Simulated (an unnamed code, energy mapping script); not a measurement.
# EuNiGe3: energy mapping under PBE+U (6 eV), part 2 of 2

Aim: the exchange couplings of EuNiGe3 from the energies of a few collinear orders, and the ordering temperature that they give.

PBE with U = 6 eV on Eu f, ortho-atomic projectors; plane waves, U on orthogonalised atomic orbitals unless named otherwise, collinear spin, no spin–orbit coupling.

So far. Step 8 (Order 5: parallel, cell C of 10 atoms): The run ends ferromagnetic. For each magnetic atom its energy differs from the parallel run of the first cell by 2.41 meV, an error that one common reference would have brought in. Step 9 (Order 6: compensated +−, cell C of 10 atoms): The run ends antiferromagnetic, 0.67 meV a magnetic atom above the parallel order of its cell (energies taken at zero occupation width, not the printed F).

## Step 10: Order 7: parallel, cell D of 15 atoms

input.yaml reads:

```yaml
crystal:
  lattice:
    - [4.33152316, 0.0, 0.0]
    - [2.16576158, -2.16576158, -4.90647987]
    - [2.16576158, 10.8288079, -4.90647987]
  atoms:
    - { symbol: Eu, position: [0.00163299, 0.99727835, 0.99945567], spin: 7.0 }
    - { symbol: Eu, position: [0.00163299, 0.663945017, 0.332789003], spin: 7.0 }
    - { symbol: Eu, position: [0.00163299, 0.330611683, 0.666122337], spin: 7.0 }
    - { symbol: Ni, position: [0.34593768, 0.4234372, 0.88468744] }
    - { symbol: Ni, position: [0.34593768, 0.090103867, 0.218020773] }
    - { symbol: Ni, position: [0.34593768, 0.756770533, 0.551354107] }
    - { symbol: Ge, position: [0.74737291, 0.587711817, 0.917542363] }
    - { symbol: Ge, position: [0.74737291, 0.254378483, 0.250875697] }
    - { symbol: Ge, position: [0.74737291, 0.92104515, 0.58420903] }
    - { symbol: Ge, position: [0.24737291, 0.42104515, 0.08420903] }
    - { symbol: Ge, position: [0.24737291, 0.087711817, 0.417542363] }
    - { symbol: Ge, position: [0.24737291, 0.754378483, 0.750875697] }
    - { symbol: Ge, position: [0.58318451, 0.028025817, 0.805605163] }
    - { symbol: Ge, position: [0.58318451, 0.694692483, 0.138938497] }
    - { symbol: Ge, position: [0.58318451, 0.36135915, 0.47227183] }
magnetization:
  spin_polarized: true
kpoints:
  mp_grid: { grid: [8, 8, 8] }
hamiltonian:
  xc: pbe
  hubbard:
    sites:
      - { species: Eu, l: f, u_eff: 6.0 }
      - { site: 0, l: f, u_eff: 6.0, starting_ns: [{ spin: up, occupation_matrix: eu1_major }, { spin: down, occupation_matrix: eu1_minor }] }
      - { site: 1, l: f, u_eff: 6.0, starting_ns: [{ spin: up, occupation_matrix: eu1_major }, { spin: down, occupation_matrix: eu1_minor }] }
      - { site: 2, l: f, u_eff: 6.0, starting_ns: [{ spin: up, occupation_matrix: eu1_major }, { spin: down, occupation_matrix: eu1_minor }] }
    projectors: ortho-atomic
    occupation_matrices:
      eu1_major:
        matrix:
          - [0.991, 0.0, 0.0, 0.0, 0.0, 0.0, 0.0]
          - [0.0, 0.989, 0.0, 0.0, 0.0, -0.004, 0.0]
          - [0.0, 0.0, 0.989, 0.0, 0.0, 0.0, 0.004]
          - [0.0, 0.0, 0.0, 0.99, 0.0, 0.0, 0.0]
          - [0.0, 0.0, 0.0, 0.0, 0.986, 0.0, 0.0]
          - [0.0, -0.004, 0.0, 0.0, 0.0, 0.989, 0.0]
          - [0.0, 0.0, 0.004, 0.0, 0.0, 0.0, 0.989]
      eu1_minor:
        matrix:
          - [0.002, 0.0, 0.0, 0.0, 0.0, 0.0, 0.0]
          - [0.0, 0.002, 0.0, 0.0, 0.0, 0.0, 0.0]
          - [0.0, 0.0, 0.002, 0.0, 0.0, 0.0, 0.0]
          - [0.0, 0.0, 0.0, 0.003, 0.0, 0.0, 0.0]
          - [0.0, 0.0, 0.0, 0.0, 0.002, 0.0, 0.0]
          - [0.0, 0.0, 0.0, 0.0, 0.0, 0.002, 0.0]
          - [0.0, 0.0, 0.0, 0.0, 0.0, 0.0, 0.002]
scf:
  occupations: { method: fermi_dirac, width: 0.1 }
output:
  eigenvalues: true
```

Command:

```bash
> dft run input.yaml --threads 4 --pin off --max-ram 8192MiB --backend cpu --events-out ev --progress --plain --runs-dir out
```

The job ended after 11 min (4 threads of Arm Neoverse V1, shared host; peak memory 7.5 GiB).

The run was stopped unfinished when the time set aside for it ran out, so what it printed is not taken as a result.

## Step 11: Order 8: parallel, cell E of 15 atoms

The parallel order again, as the reference for this cell.

input.yaml, the sections that differ from step 10:

```yaml
crystal:
  lattice:
    - [2.16576158, -2.16576158, -4.90647987]
    - [2.16576158, -2.16576158, 4.90647987]
    - [-8.66304632, -4.33152316, 0.0]
  atoms:
    - { symbol: Eu, position: [0.331700343, 0.334966323, 0.666666667], spin: 7.0 }
    - { symbol: Eu, position: [0.665033677, 0.668299657, 0.333333333], spin: 7.0 }
    - { symbol: Eu, position: [0.99836701, 0.00163299, 0.0], spin: 7.0 }
    - { symbol: Ni, position: [0.987395653, 0.679271013, 0.666666667] }
    - { symbol: Ni, position: [0.320728987, 0.012604347, 0.333333333] }
    - { symbol: Ni, position: [0.65406232, 0.34593768, 0.0] }
    - { symbol: Ge, position: [0.25262709, 0.74737291, 0.5] }
    - { symbol: Ge, position: [0.585960423, 0.080706243, 0.166666667] }
    - { symbol: Ge, position: [0.919293757, 0.414039577, 0.833333333] }
    - { symbol: Ge, position: [0.75262709, 0.24737291, 0.5] }
    - { symbol: Ge, position: [0.085960423, 0.580706243, 0.166666667] }
    - { symbol: Ge, position: [0.419293757, 0.914039577, 0.833333333] }
    - { symbol: Ge, position: [0.750148823, 0.916517843, 0.666666667] }
    - { symbol: Ge, position: [0.083482157, 0.249851177, 0.333333333] }
    - { symbol: Ge, position: [0.41681549, 0.58318451, 0.0] }
kpoints:
  mp_grid: { grid: [6, 6, 6] }
# magnetization, hamiltonian, scf, output: as in step 10
```

The job ended after 5 min (4 threads; peak memory 3.4 GiB).

The run ends ferromagnetic. For each magnetic atom its energy differs from the parallel run of the first cell by -4.49 meV, an error that one common reference would have brought in.

## Step 12: Order 9: uncompensated ++−, cell E of 15 atoms

This order reverses 2.67 of the 4 neighbours at 4.33 Å, 2.67 of the 8 neighbours at 5.78 Å and 1.33 of the 4 neighbours at 6.13 Å, counted for an average magnetic atom.

Edit input.yaml of step 11 so:

```diff
@@ -8,3 +8,3 @@
     - { symbol: Eu, position: [0.665033677, 0.668299657, 0.333333333], spin: 7.0 }
-    - { symbol: Eu, position: [0.99836701, 0.00163299, 0.0], spin: 7.0 }
+    - { symbol: Eu, position: [0.99836701, 0.00163299, 0.0], spin: -7.0 }
     - { symbol: Ni, position: [0.987395653, 0.679271013, 0.666666667] }
@@ -32,3 +32,3 @@
       - { site: 1, l: f, u_eff: 6.0, starting_ns: [{ spin: up, occupation_matrix: eu1_major }, { spin: down, occupation_matrix: eu1_minor }] }
-      - { site: 2, l: f, u_eff: 6.0, starting_ns: [{ spin: up, occupation_matrix: eu1_major }, { spin: down, occupation_matrix: eu1_minor }] }
+      - { site: 2, l: f, u_eff: 6.0, starting_ns: [{ spin: up, occupation_matrix: eu1_minor }, { spin: down, occupation_matrix: eu1_major }] }
     projectors: ortho-atomic
```

Run time: 5 min. Hardware: 4 threads; peak memory 3.5 GiB.

The run ends ferrimagnetic, 0.42 meV a magnetic atom above the parallel order of its cell (energies taken at zero occupation width, not the printed F).

## Step 13: From energies to couplings

Each energy difference is a sum of couplings weighted by the pairs that the order reverses. A few near shells are fitted to the differences by least squares. Energies are those extrapolated to zero occupation width, not the free energies F.

Energies from the parallel order of the same cell:

```csv
order,atoms,energy (meV a magnetic atom),moments (μB),moments kept as typed,"opposed neighbours at 4.33, 5.78, 6.13 Å"
parallel in cell A,10,0.00,6.89,yes,"0, 0, 0"
compensated +− in cell A,10,-0.40,6.89,yes,"2, 4, 4"
parallel in cell B,10,0.00,6.89,yes,"0, 0, 0"
compensated +− in cell B,10,-1.30,6.89,yes,"0, 8, 0"
parallel in cell C,10,0.00,6.88,yes,"0, 0, 0"
compensated +− in cell C,10,0.67,6.89,yes,"4, 4, 0"
parallel in cell E,15,0.00,6.89,yes,"0, 0, 0"
uncompensated ++− in cell E,15,0.42,6.89,yes,"2.67, 2.67, 1.33"
```

Fitted to E = −Σ J e·e over ordered pairs of unit vectors (J > 0 favours parallel moments):

```csv
pair,distance (Å),neighbours,J (meV)
Eu–Eu,4.33,4,0.171
Eu–Eu,5.78,8,-0.0819
Eu–Eu,6.13,4,-0.0504
```

Adding the shell at 8.42 Å gives 0.17, -0.10, -0.051 and 0.0099 meV and a mean-field temperature of 8.58 K, an exact solve that tests nothing.

Limits of this fit: the parallel runs differ by 6.9 meV between cells, so mesh or basis is not converged; 1 of the orders did not finish or lost their signs.

In mean field these couplings order at 8.8 K, at q = (1.00, 1.00, 1.00) in fractions of the conventional cell's reciprocal vectors, and give a Curie–Weiss temperature of -1.34 K.

## Step 14: Monte Carlo

Mean field ignores fluctuations and overstates the ordering temperature, so the model is also sampled. The heat capacity peaks where order sets in.

Classical unit spins with these couplings on 10×10×4 copies of a cell that holds the lowest order (800 spins), heat-bath sweeps, cooled from random directions, 1205 sweeps to settle and 3616 measured at each temperature, averaged over 4 runs.

```csv
T (K),order along the lowest pattern,net moment,heat capacity (k_B a spin)
1.06,0.94,0.01,1.03
1.80,0.90,0.01,1.05
2.93,0.83,0.01,1.18
3.68,0.77,0.02,1.28
4.43,0.71,0.02,1.44
5.55,0.57,0.02,1.87
6.30,0.41,0.02,2.13
7.05,0.19,0.03,1.21
7.80,0.11,0.03,0.59
8.93,0.08,0.03,0.37
9.68,0.07,0.03,0.28
```

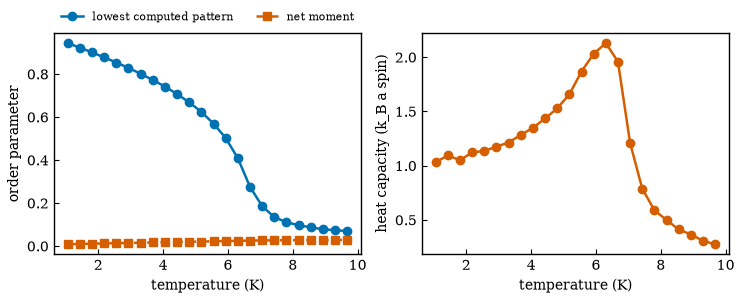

Order parameter and heat capacity against temperature.

The smoothed heat capacity peaks at 6.2 K.

## Step 15: Outcome

* lowest order tried: compensated +− in cell B
* largest fitted value, Eu–Eu at 4.33 Å: 0.171 meV
* ordering temperature, mean field: 8.8 K
* heat-capacity peak, Monte Carlo: 6.2 K

What this shows: Of the orders tried, EuNiGe3 prefers the order “compensated +− in cell B” under PBE+U (6 eV), with 0 of 4 neighbours at 4.33 Å, 8 of 8 neighbours at 5.78 Å and 0 of 4 neighbours at 6.13 Å opposed, and the heat capacity of the fitted model peaks near 6.2 K (Monte Carlo, classical spins). The largest fitted coupling is the Eu–Eu pair at 4.33 Å, ferromagnetic at 0.17 meV. The orders also reverse pairs at 8.42 and 8.66 Å, which are not fitted, so the fitted values hold their part too. With 4 differences for 3 couplings the fit misses by 0.077 meV at most, which is not small: farther shells, terms beyond the Heisenberg form or the mesh can cause that. In the fitted orders moments change by up to 0.11 % against the parallel run of the same cell, so their size stays put. Every order is gapless on its mesh at this level. In a metal exchange reaches farther, and a short model of fixed moments is less apt. The fit is in doubt: the parallel runs differ by 6.9 meV between cells, so mesh or basis is not converged. The couplings are then rough, the small ones most of all. Monte Carlo puts the peak at 0.70 of the mean-field temperature, since mean field leaves out fluctuations. In tests on simple cubic and body-centred models such peaks lay 5 to 6 % under the bulk value.

Computed beside measured:

| quantity | measured | PBE+U (6 eV), Monte Carlo |
| --- | --- | --- |
| ordering temperature (spin model) (K) | 13.6 | 6.2 (-54.4 %) |

Measured values from arxiv:1211.3705 (2012).

How well it matches: The ordering temperature is off by -54.4 %: a clear miss. No cell relaxation is part of this session. Limits of convergence are named above.

[Logs and program files are shortened in this print: banners, set-up blocks, solver, clock and traceback lines can be left out without a mark of their own.]

[Logs are printed without paths, hosts, clocks, repeated set-up lines and the standing remarks that a program may print on its own settings, such as how far it seeks lower states.]

[Hosts, paths, dates, database ids (printed as entryN), source tags and the programs' standing remarks are cut or masked in the printed files.]

[Where a cell is said to come from a database of computed structures, the database is the Materials Project.]
